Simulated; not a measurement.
Single-point calculation, with input and output: Hf$_{5}$N$_{6}$ (part 1 of 2)

- system: Hf$_{5}$N$_{6}$ (slab, 11 atoms in the cell)
- method: DFT, PBEsol, plane waves, PAW, Ueff = 3 eV on Hf d, no spin polarisation

The structure derives from an entry of the Crystallography Open Database. Figures and captions count atoms from 1; the log counts them from 0 in places.

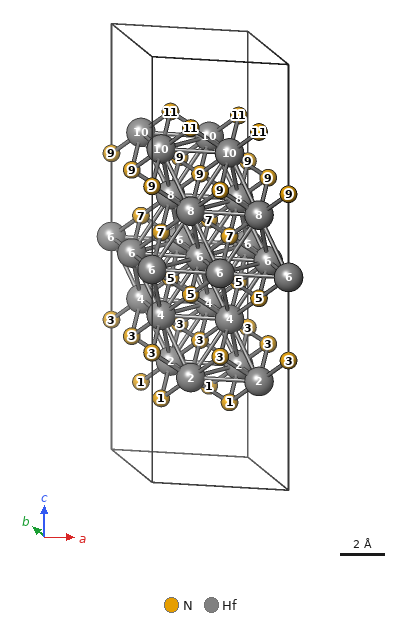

*The structure as given in the input (ball-and-stick view of the 2 × 2 repeat of the cell, with the vacuum cut short, seen slightly off an axis; atoms are numbered from 1 in the order of the input).*

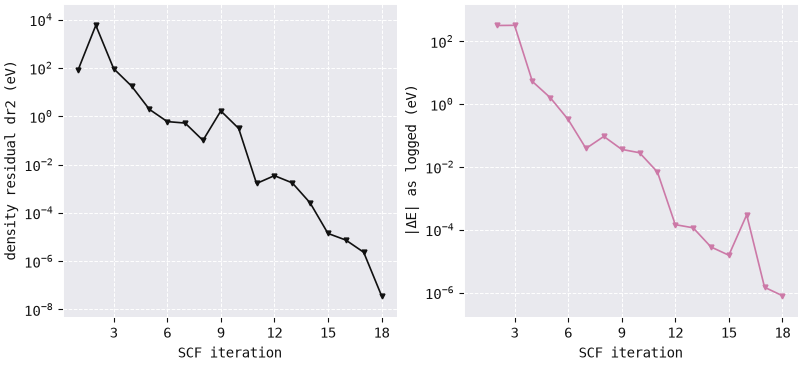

*Convergence of the self-consistent field: density residual dr2 and size of the energy change against the SCF iteration.*

The residual falls unevenly and jumps up by a factor of two or more 3 times on the way down.

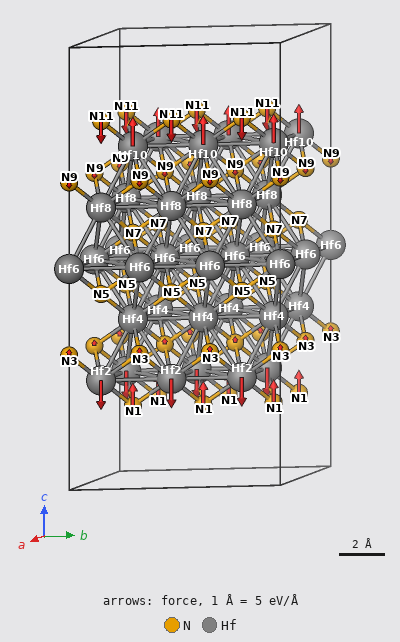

*Forces on the atoms as red arrows (ball-and-stick view of the 2 × 3 repeat of the cell, with the vacuum cut short, seen slightly off an axis; atoms are numbered from 1 in the order of the input); the smallest are left out.*

The largest act on Hf2, Hf10 (6.78 eV/Å); N1, N11 (5.29 eV/Å). The geometry is not a stationary point of this energy.

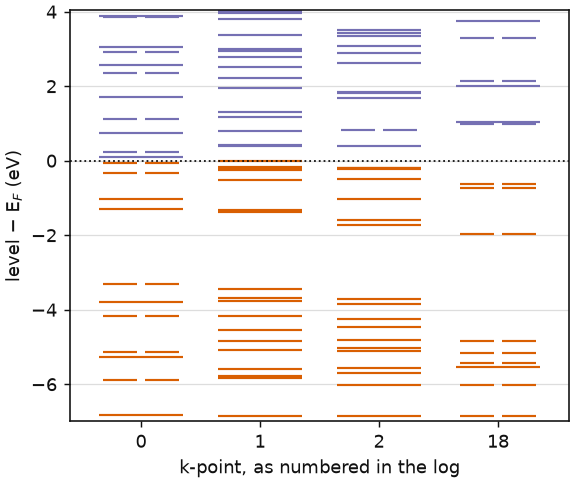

*Kohn–Sham levels near the Fermi level (dotted) at the few k-points that the log prints; levels within 0.02 eV of each other stand side by side.*

The system is metallic on the full mesh.

The input that produced these results follows, with the program's output.

**Input file**
```yaml
crystal:
  lattice:
    - [3.1999394461, 0.0, 0.0]
    - [-1.599969723, 2.7712288509, 0.0]
    - [0.0, 0.0, 28.0636980845]
  atoms:
    - { symbol: "N", position: [0.3333333333, 0.6666666667, 0.2672491693] }
    - { symbol: Hf, position: [0.6666666667, 0.3333333333, 0.3137993354] }
    - { symbol: "N", position: [0.0, 0.0, 0.3603495016] }
    - { symbol: Hf, position: [0.3333333333, 0.6666666667, 0.4068996677] }
    - { symbol: "N", position: [0.6666666667, 0.3333333333, 0.4534498339] }
    - { symbol: Hf, position: [0.0, 0.0, 0.5] }
    - { symbol: "N", position: [0.3333333333, 0.6666666667, 0.5465501661] }
    - { symbol: Hf, position: [0.6666666667, 0.3333333333, 0.5931003323] }
    - { symbol: "N", position: [0.0, 0.0, 0.6396504984] }
    - { symbol: Hf, position: [0.3333333333, 0.6666666667, 0.6862006646] }
    - { symbol: "N", position: [0.6666666667, 0.3333333333, 0.7327508307] }
basis:
  ecutwfc: 500
kpoints:
  mp_grid: { grid: [12, 12, 1] }
hamiltonian:
  xc: pbesol
  hubbard: { sites: [{ species: Hf, l: d, u_eff: 3.0 }], double_counting: amf }
scf:
  occupations: { method: gaussian, width: 0.1 }
  mixing: { preconditioner: ldos }
output:
  forces: true
  eigenvalues: true
  stress: true
efield:
  axis: 3
  dipole_correction: true
  ramp_width: 0.04
```

Command:
```bash
dft run input.yaml --threads 1 --pin off --max-ram 2560MiB --backend cpu --events-out ev --progress --plain --runs-dir out
```

**The program's output**
```
N: projections on atomic orbitals take those of the free atom [He] 2s2 2p3, of charge +0.00 (hamiltonian.pseudopotentials.projection_atoms); the dataset's partial waves leave at most 9.3e-9 of an orbital's norm unspanned inside its sphere
Hf: projections on atomic orbitals take those of the free atom [Kr 4d10] 4f14 5s2 5p6 5d2 6s2, of charge +0.00 (hamiltonian.pseudopotentials.projection_atoms); the dataset's partial waves leave at most 4.9e-5 of an orbital's norm unspanned inside its sphere
Engine: dft, x86_64-unknown-linux-gnu
Pseudopotentials: kind: paw
Pseudopotential: N, paw, valence charge 5, recommended cutoff 420 eV (normal), N.paw
Pseudopotential: Hf, paw, valence charge 26, recommended cutoff 420 eV (normal), Hf.paw
Functional definition: PBEsol
  exchange = pbesol_x
  correlation = pbesol_c
Crystal: 11 atoms, lattice volume = 248.862 Å³
Basis set: ecut = 500 eV, 6289 PW (Γ), exchange–correlation on 48×48×432 points (8 copies of the dense FFT grid, shifted against one another)
Bands: 96, of which v1, the nominal top of the filled ones, is band 80 counted from 1 (79 counted from 0)
Symmetry: 6 space group operations
k-points: 19 of 144 (time reversal used)
Non-local potential: N, projectors of the file, l = 0: 2, l = 1: 2, l = 2: 1
Non-local potential: Hf, projectors of the file, l = 0: 3, l = 1: 2, l = 2: 2, l = 3: 3
PAW form: soft (Blöchl's): semilocal exchange-correlation on the pseudo side does not see the compensation charge
PAW frozen core: N, regenerated for the run's functional, and the local potential with it (the file was generated under x = pbe(κ = 0.804, μ = 0.2195149727645171), c = pbe(β = 0.06672455060314922))
PAW frozen core: Hf, regenerated for the run's functional, and the local potential with it (the file was generated under x = pbe(κ = 0.804, μ = 0.2195149727645171), c = pbe(β = 0.06672455060314922))
PAW one-centre angular grid: N, 110 points (default); XC on 64 Gauss nodes
PAW one-centre angular grid: Hf, 590 points (default); XC on 64 Gauss nodes
Initial density: superposition of atomic densities (neutral atoms: chi_scale 0, normalization atom)
Initial wavefunctions: pseudopotential atomic-orbital guess
Functional: x = pbesol(κ = 0.804, μ = 0.12345679012345678), c = pbesol(β = 0.046)
```

The run behind this (11 atoms in its input) took 1.9 min (wall time) on one thread of Intel Xeon Platinum 8259CL (Skylake/Cascade Lake), with a peak memory of 1.1 GiB. The host was shared, so the time is rough. The program was a development build.
